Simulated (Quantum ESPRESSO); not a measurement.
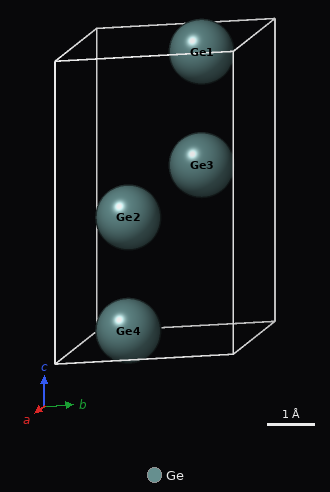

The structure (spheres-only view of the cell of the calculation, seen slightly off an axis; atoms are numbered from 1 in the order of the input). An atom can appear more than once, as a periodic image.

**Ge: band-structure run (part 1 of 3)**

The run: band-structure run of Ge (P6₃/mmc, 4 atoms in the cell). Method and program: Kohn-Sham DFT of a periodic cell, r2SCAN, SG15 PBE 1.2, no spin polarisation (Quantum ESPRESSO 7.5).

The structure derives from a Materials Project entry.

### Input
```
&CONTROL
  calculation = 'scf'
  prefix = 'pwscf'
  outdir = './tmp'
  pseudo_dir = './pseudo'
  tprnfor = .true.
  tstress = .true.
  disk_io = 'low'
/
&SYSTEM
  ibrav = 0
  celldm(1) = 8
  nat = 4
  ntyp = 1
  ecutwfc = 70
  nbnd = 38
  input_dft = 'r2scan'
  occupations = 'smearing'
  smearing = 'fd'
  degauss = 0.00367493
  nosym = .true.
/
&ELECTRONS
  conv_thr = 1d-08
  electron_maxstep = 120
  mixing_beta = 0.5
/
ATOMIC_SPECIES
Ge    72.6300 Ge_ONCV_PBE-1.2.upf
CELL_PARAMETERS alat
  0.9442928003925   0.0000000000000   0.0000000000000
 -0.4721464002081   0.8177815537664   0.0000000000000
  0.0000000000000   0.0000000000000   1.5588771147993
ATOMIC_POSITIONS crystal
Ge     0.3333333333    0.6666666667    0.9370987500
Ge     0.6666666667    0.3333333333    0.4370987500
Ge     0.3333333333    0.6666666667    0.5629012500
Ge     0.6666666667    0.3333333333    0.0629012500
K_POINTS automatic
7 7 3 0 0 0
```

### File bands.in
```
&CONTROL
  calculation = 'bands'
  prefix = 'pwscf'
  outdir = './tmp'
  pseudo_dir = './pseudo'
  disk_io = 'low'
  verbosity = 'high'
/
&SYSTEM
  ibrav = 0
  celldm(1) = 8
  nat = 4
  ntyp = 1
  ecutwfc = 70
  nbnd = 38
  input_dft = 'r2scan'
  occupations = 'smearing'
  smearing = 'fd'
  degauss = 0.00367493
  nosym = .true.
/
&ELECTRONS
  conv_thr = 1d-08
  electron_maxstep = 120
  mixing_beta = 0.5
  diago_full_acc = .true.
  startingwfc = 'random'
/
ATOMIC_SPECIES
Ge    72.6300 Ge_ONCV_PBE-1.2.upf
CELL_PARAMETERS alat
  0.9442928003925   0.0000000000000   0.0000000000000
 -0.4721464002081   0.8177815537664   0.0000000000000
  0.0000000000000   0.0000000000000   1.5588771147993
ATOMIC_POSITIONS crystal
Ge     0.3333333333    0.6666666667    0.9370987500
Ge     0.6666666667    0.3333333333    0.4370987500
Ge     0.3333333333    0.6666666667    0.5629012500
Ge     0.6666666667    0.3333333333    0.0629012500
K_POINTS crystal
60
 0.0000000000  0.0000000000  0.0000000000 1
 0.0625000000  0.0000000000  0.0000000000 1
 0.1250000000  0.0000000000  0.0000000000 1
 0.1875000000  0.0000000000  0.0000000000 1
 0.2500000000  0.0000000000  0.0000000000 1
 0.3125000000  0.0000000000  0.0000000000 1
 0.3750000000  0.0000000000  0.0000000000 1
 0.4375000000  0.0000000000  0.0000000000 1
 0.5000000000  0.0000000000  0.0000000000 1
 0.4583333333  0.0833333333  0.0000000000 1
 0.4166666667  0.1666666667  0.0000000000 1
 0.3750000000  0.2500000000  0.0000000000 1
 0.3333333333  0.3333333333  0.0000000000 1
 0.2962962963  0.2962962963  0.0000000000 1
 0.2592592593  0.2592592593  0.0000000000 1
 0.2222222222  0.2222222222  0.0000000000 1
 0.1851851852  0.1851851852  0.0000000000 1
 0.1481481481  0.1481481481  0.0000000000 1
 0.1111111111  0.1111111111  0.0000000000 1
 0.0740740741  0.0740740741  0.0000000000 1
 0.0370370370  0.0370370370  0.0000000000 1
 0.0000000000  0.0000000000  0.0000000000 1
 0.0000000000  0.0000000000  0.1250000000 1
 0.0000000000  0.0000000000  0.2500000000 1
 0.0000000000  0.0000000000  0.3750000000 1
 0.0000000000  0.0000000000  0.5000000000 1
 0.0625000000  0.0000000000  0.5000000000 1
 0.1250000000  0.0000000000  0.5000000000 1
 0.1875000000  0.0000000000  0.5000000000 1
 0.2500000000  0.0000000000  0.5000000000 1
 0.3125000000  0.0000000000  0.5000000000 1
 0.3750000000  0.0000000000  0.5000000000 1
 0.4375000000  0.0000000000  0.5000000000 1
 0.5000000000  0.0000000000  0.5000000000 1
 0.4666666667  0.0666666667  0.5000000000 1
 0.4333333333  0.1333333333  0.5000000000 1
 0.4000000000  0.2000000000  0.5000000000 1
 0.3666666667  0.2666666667  0.5000000000 1
 0.3333333333  0.3333333333  0.5000000000 1
 0.3030303030  0.3030303030  0.5000000000 1
 0.2727272727  0.2727272727  0.5000000000 1
 0.2424242424  0.2424242424  0.5000000000 1
 0.2121212121  0.2121212121  0.5000000000 1
 0.1818181818  0.1818181818  0.5000000000 1
 0.1515151515  0.1515151515  0.5000000000 1
 0.1212121212  0.1212121212  0.5000000000 1
 0.0909090909  0.0909090909  0.5000000000 1
 0.0606060606  0.0606060606  0.5000000000 1
 0.0303030303  0.0303030303  0.5000000000 1
 0.0000000000  0.0000000000  0.5000000000 1
 0.5000000000  0.0000000000  0.5000000000 1
 0.5000000000  0.0000000000  0.3750000000 1
 0.5000000000  0.0000000000  0.2500000000 1
 0.5000000000  0.0000000000  0.1250000000 1
 0.5000000000  0.0000000000  0.0000000000 1
 0.3333333333  0.3333333333  0.0000000000 1
 0.3333333333  0.3333333333  0.1250000000 1
 0.3333333333  0.3333333333  0.2500000000 1
 0.3333333333  0.3333333333  0.3750000000 1
 0.3333333333  0.3333333333  0.5000000000 1
```

Launch command:
```bash
OMP_NUM_THREADS=1 mpirun -n 4 pw.x -nk 2 -in pw.in > pw.out
OMP_NUM_THREADS=1 mpirun -n 4 pw.x -nk 4 -in bands.in > bands.out
```

### What the program printed
```
This program is part of the open-source Quantum ESPRESSO suite
     for quantum simulation of materials; please cite
         "P. Giannozzi et al., J. Phys.:Condens. Matter 21 395502 (2009);
         "P. Giannozzi et al., J. Phys.:Condens. Matter 29 465901 (2017);
         "P. Giannozzi et al., J. Chem. Phys. 152 154105 (2020);
          URL
     in publications or presentations arising from this work. More details at

     IMPORTANT: XC functional enforced from input :
     Exchange-correlation= R2SCAN
                           (   0   0   0   0   0 497 498)
     Any further DFT definition will be discarded
     Please, verify this is what you really want

     K-points division:     npool     =       2
     Subspace diagonalization in iterative solution of the eigenvalue problem:
     a serial algorithm will be used

     --------------------
     sticks:   dense  smooth     PW     G-vecs:    dense   smooth      PW
     Min         549     549    156                24347    24347    3890
     Max         550     550    157                24350    24350    3899
     Sum        1099    1099    313                48697    48697    7789

     Using Slab Decomposition

     bravais-lattice index     =            0
     lattice parameter (alat)  =       8.0000  a.u.
     unit-cell volume          =     616.3478 (a.u.)^3
     number of atoms/cell      =            4
     number of atomic types    =            1
     number of electrons       =        56.00
     number of Kohn-Sham states=           38
     kinetic-energy cutoff     =      70.0000  Ry
     charge density cutoff     =     280.0000  Ry
     scf convergence threshold =      1.0E-08
     mixing beta               =       0.5000
     number of iterations used =            8  plain     mixing
     Exchange-correlation= R2SCAN
                           (   0   0   0   0   0 497 498)

     celldm(1)=   8.000000  celldm(2)=   0.000000  celldm(3)=   0.000000
     celldm(4)=   0.000000  celldm(5)=   0.000000  celldm(6)=   0.000000

     crystal axes: (cart. coord. in units of alat)
               a(1) = (   0.944293   0.000000   0.000000 )
               a(2) = (  -0.472146   0.817782   0.000000 )
               a(3) = (   0.000000   0.000000   1.558877 )

     reciprocal axes: (cart. coord. in units 2 pi/alat)
               b(1) = (  1.058994  0.611410 -0.000000 )
               b(2) = (  0.000000  1.222820  0.000000 )
               b(3) = (  0.000000 -0.000000  0.641487 )

     PseudoPot. # 1 for Ge read from file:
     Ge_ONCV_PBE-1.2.upf
     Pseudo is Norm-conserving, Zval = 14.0
     Generated using ONCVPSP code by D. R. Hamann
     Using radial grid of  602 points,  6 beta functions with:
                l(1) =   0
                l(2) =   0
                l(3) =   1
                l(4) =   1
                l(5) =   2
                l(6) =   2

     atomic species   valence    mass     pseudopotential
     Ge               14.00    72.63000     Ge( 1.00)

     No symmetry found

   Cartesian axes

     site n.     atom                  positions (alat units)
         1        Ge     tau(   1) = (  -0.0000000   0.5451877   1.4608218  )
         2        Ge     tau(   2) = (   0.4721464   0.2725939   0.6813832  )
         3        Ge     tau(   3) = (  -0.0000000   0.5451877   0.8774939  )
         4        Ge     tau(   4) = (   0.4721464   0.2725939   0.0980553  )

     number of k points=    74  Fermi-Dirac smearing, width (Ry)=  0.0037
                       cart. coord. in units 2pi/alat
        k(    1) = (   0.0000000   0.0000000   0.0000000), wk =   0.0136054
        k(    2) = (   0.0000000   0.0000000   0.2138291), wk =   0.0272109
        k(    3) = (   0.0000000   0.1746886   0.0000000), wk =   0.0272109
        k(    4) = (   0.0000000   0.1746886   0.2138291), wk =   0.0272109
        k(    5) = (   0.0000000   0.1746886  -0.2138291), wk =   0.0272109
        k(    6) = (   0.0000000   0.3493773   0.0000000), wk =   0.0272109
        k(    7) = (   0.0000000   0.3493773   0.2138291), wk =   0.0272109
        k(    8) = (   0.0000000   0.3493773  -0.2138291), wk =   0.0272109
        k(    9) = (   0.0000000   0.5240659   0.0000000), wk =   0.0272109
        k(   10) = (   0.0000000   0.5240659   0.2138291), wk =   0.0272109
        k(   11) = (   0.0000000   0.5240659  -0.2138291), wk =   0.0272109
        k(   12) = (   0.1512848   0.0873443   0.0000000), wk =   0.0272109
        k(   13) = (   0.1512848   0.0873443   0.2138291), wk =   0.0272109
        k(   14) = (   0.1512848   0.0873443  -0.2138291), wk =   0.0272109
        k(   15) = (   0.1512848   0.2620330   0.0000000), wk =   0.0272109
        k(   16) = (   0.1512848   0.2620330   0.2138291), wk =   0.0272109
        k(   17) = (   0.1512848   0.2620330  -0.2138291), wk =   0.0272109
        k(   18) = (   0.1512848   0.4367216   0.0000000), wk =   0.0272109
        k(   19) = (   0.1512848   0.4367216   0.2138291), wk =   0.0272109
        k(   20) = (   0.1512848   0.4367216  -0.2138291), wk =   0.0272109
        k(   21) = (   0.1512848   0.6114102   0.0000000), wk =   0.0272109
        k(   22) = (   0.1512848   0.6114102   0.2138291), wk =   0.0272109
        k(   23) = (   0.1512848   0.6114102  -0.2138291), wk =   0.0272109
        k(   24) = (   0.1512848  -0.4367216   0.0000000), wk =   0.0272109
        k(   25) = (   0.1512848  -0.4367216   0.2138291), wk =   0.0272109
        k(   26) = (   0.1512848  -0.4367216  -0.2138291), wk =   0.0272109
        k(   27) = (   0.1512848  -0.2620330   0.0000000), wk =   0.0272109
        k(   28) = (   0.1512848  -0.2620330   0.2138291), wk =   0.0272109
        k(   29) = (   0.1512848  -0.2620330  -0.2138291), wk =   0.0272109
        k(   30) = (   0.1512848  -0.0873443   0.0000000), wk =   0.0272109
        k(   31) = (   0.1512848  -0.0873443   0.2138291), wk =   0.0272109
        k(   32) = (   0.1512848  -0.0873443  -0.2138291), wk =   0.0272109
        k(   33) = (   0.3025696   0.1746886   0.0000000), wk =   0.0272109
        k(   34) = (   0.3025696   0.1746886   0.2138291), wk =   0.0272109
        k(   35) = (   0.3025696   0.1746886  -0.2138291), wk =   0.0272109
        k(   36) = (   0.3025696   0.3493773   0.0000000), wk =   0.0272109
        k(   37) = (   0.3025696   0.3493773   0.2138291), wk =   0.0272109
        k(   38) = (   0.3025696   0.3493773  -0.2138291), wk =   0.0272109
        k(   39) = (   0.3025696   0.5240659   0.0000000), wk =   0.0272109
        k(   40) = (   0.3025696   0.5240659   0.2138291), wk =   0.0272109
        k(   41) = (   0.3025696   0.5240659  -0.2138291), wk =   0.0272109
        k(   42) = (   0.3025696   0.6987545   0.0000000), wk =   0.0272109
        k(   43) = (   0.3025696   0.6987545   0.2138291), wk =   0.0272109
        k(   44) = (   0.3025696   0.6987545  -0.2138291), wk =   0.0272109
        k(   45) = (   0.3025696  -0.3493773   0.0000000), wk =   0.0272109
        k(   46) = (   0.3025696  -0.3493773   0.2138291), wk =   0.0272109
        k(   47) = (   0.3025696  -0.3493773  -0.2138291), wk =   0.0272109
        k(   48) = (   0.3025696  -0.1746886   0.0000000), wk =   0.0272109
        k(   49) = (   0.3025696  -0.1746886   0.2138291), wk =   0.0272109
        k(   50) = (   0.3025696  -0.1746886  -0.2138291), wk =   0.0272109
        k(   51) = (   0.3025696   0.0000000   0.0000000), wk =   0.0272109
        k(   52) = (   0.3025696   0.0000000   0.2138291), wk =   0.0272109
        k(   53) = (   0.3025696   0.0000000  -0.2138291), wk =   0.0272109
        k(   54) = (   0.4538544   0.2620330   0.0000000), wk =   0.0272109
        k(   55) = (   0.4538544   0.2620330   0.2138291), wk =   0.0272109
        k(   56) = (   0.4538544   0.2620330  -0.2138291), wk =   0.0272109
        k(   57) = (   0.4538544   0.4367216   0.0000000), wk =   0.0272109
        k(   58) = (   0.4538544   0.4367216   0.2138291), wk =   0.0272109
        k(   59) = (   0.4538544   0.4367216  -0.2138291), wk =   0.0272109
        k(   60) = (   0.4538544   0.6114102   0.0000000), wk =   0.0272109
        k(   61) = (   0.4538544   0.6114102   0.2138291), wk =   0.0272109
        k(   62) = (   0.4538544   0.6114102  -0.2138291), wk =   0.0272109
        k(   63) = (   0.4538544   0.7860989   0.0000000), wk =   0.0272109
        k(   64) = (   0.4538544   0.7860989   0.2138291), wk =   0.0272109
        k(   65) = (   0.4538544   0.7860989  -0.2138291), wk =   0.0272109
        k(   66) = (   0.4538544  -0.2620330   0.0000000), wk =   0.0272109
        k(   67) = (   0.4538544  -0.2620330   0.2138291), wk =   0.0272109
        k(   68) = (   0.4538544  -0.2620330  -0.2138291), wk =   0.0272109
        k(   69) = (   0.4538544  -0.0873443   0.0000000), wk =   0.0272109
        k(   70) = (   0.4538544  -0.0873443   0.2138291), wk =   0.0272109
        k(   71) = (   0.4538544  -0.0873443  -0.2138291), wk =   0.0272109
        k(   72) = (   0.4538544   0.0873443   0.0000000), wk =   0.0272109
        k(   73) = (   0.4538544   0.0873443   0.2138291), wk =   0.0272109
        k(   74) = (   0.4538544   0.0873443  -0.2138291), wk =   0.0272109

     Dense  grid:    48697 G-vectors     FFT dimensions: (  45,  45,  72)

     WARNING: libxc functional with ID  497 depends
      on external parameters: check the user_guide of
      QE if you need to modify them or to check their
      default values.

     WARNING: libxc functional with ID  498 depends
      on external parameters: check the user_guide of
      QE if you need to modify them or to check their
      default values.

     Initial potential from superposition of free atoms

     starting charge      55.7847, renormalised to      56.0000
     Starting wfcs are random

     Self-consistent Calculation

     iteration #  1     ecut=    70.00 Ry     beta= 0.50
     Davidson diagonalization with overlap
     ethr =  1.00E-02,  avg # of iterations = 10.8

     total energy              =    -562.13403949 Ry
     estimated scf accuracy    <     188.62969207 Ry

     iteration #  2     ecut=    70.00 Ry     beta= 0.50
     Davidson diagonalization with overlap
     ethr =  1.00E-02,  avg # of iterations =  1.0

     total energy              =    -562.66848647 Ry
     estimated scf accuracy    <      57.48909329 Ry

     iteration #  3     ecut=    70.00 Ry     beta= 0.50
     Davidson diagonalization with overlap
     ethr =  1.00E-02,  avg # of iterations =  1.0

     total energy              =    -562.70673430 Ry
     estimated scf accuracy    <       0.45363346 Ry

     iteration #  4     ecut=    70.00 Ry     beta= 0.50
     Davidson diagonalization with overlap
     ethr =  8.10E-04,  avg # of iterations =  1.1

     total energy              =    -562.71028921 Ry
     estimated scf accuracy    <       0.02175488 Ry

     iteration #  5     ecut=    70.00 Ry     beta= 0.50
     Davidson diagonalization with overlap
     ethr =  3.88E-05,  avg # of iterations =  6.6

     total energy              =    -562.71155025 Ry
     estimated scf accuracy    <       0.00165346 Ry

     iteration #  6     ecut=    70.00 Ry     beta= 0.50
     Davidson diagonalization with overlap
     ethr =  2.95E-06,  avg # of iterations =  4.7

     total energy              =    -562.71173597 Ry
     estimated scf accuracy    <       0.00050829 Ry

     iteration #  7     ecut=    70.00 Ry     beta= 0.50
     Davidson diagonalization with overlap
     ethr =  9.08E-07,  avg # of iterations =  1.0

     total energy              =    -562.71174125 Ry
     estimated scf accuracy    <       0.00001377 Ry

     iteration #  8     ecut=    70.00 Ry     beta= 0.50
     Davidson diagonalization with overlap
     ethr =  2.46E-08,  avg # of iterations =  2.0

     total energy              =    -562.71174237 Ry
     estimated scf accuracy    <       0.00002120 Ry

     iteration #  9     ecut=    70.00 Ry     beta= 0.50
     Davidson diagonalization with overlap
     ethr =  2.46E-08,  avg # of iterations =  1.0

     total energy              =    -562.71174253 Ry
     estimated scf accuracy    <       0.00000008 Ry

     iteration # 10     ecut=    70.00 Ry     beta= 0.50
     Davidson diagonalization with overlap
     ethr =  1.36E-10,  avg # of iterations =  4.0

     total energy              =    -562.71174256 Ry
     estimated scf accuracy    <       0.00000029 Ry

     iteration # 11     ecut=    70.00 Ry     beta= 0.50
     Davidson diagonalization with overlap
     ethr =  1.36E-10,  avg # of iterations =  1.0

     End of self-consistent calculation

          k = 0.0000 0.0000 0.0000 (  6063 PWs)   bands (ev):

   -14.0052 -14.0052 -13.9605 -13.9605 -13.9587 -13.9441 -13.9231 -13.9231
   -13.8616 -13.8616 -13.7134 -13.7134 -13.7083 -13.6894 -13.6862 -13.6862
   -13.6520 -13.6520 -13.6279 -13.6279  -2.7262  -0.6289   2.7002   9.0939
     9.0939  10.4228  10.4815  10.6349  10.7561  10.7561  13.1537  13.1537
    13.6244  15.5504  15.5504  17.2981  18.7691  18.7691

          k = 0.0000 0.0000 0.2138 (  6057 PWs)   bands (ev):
```

The r2SCAN band structure behind this (4 atoms in its input) took 8.8 min of wall time on 4 MPI ranks of Arm Neoverse V2. The host was shared with other jobs.
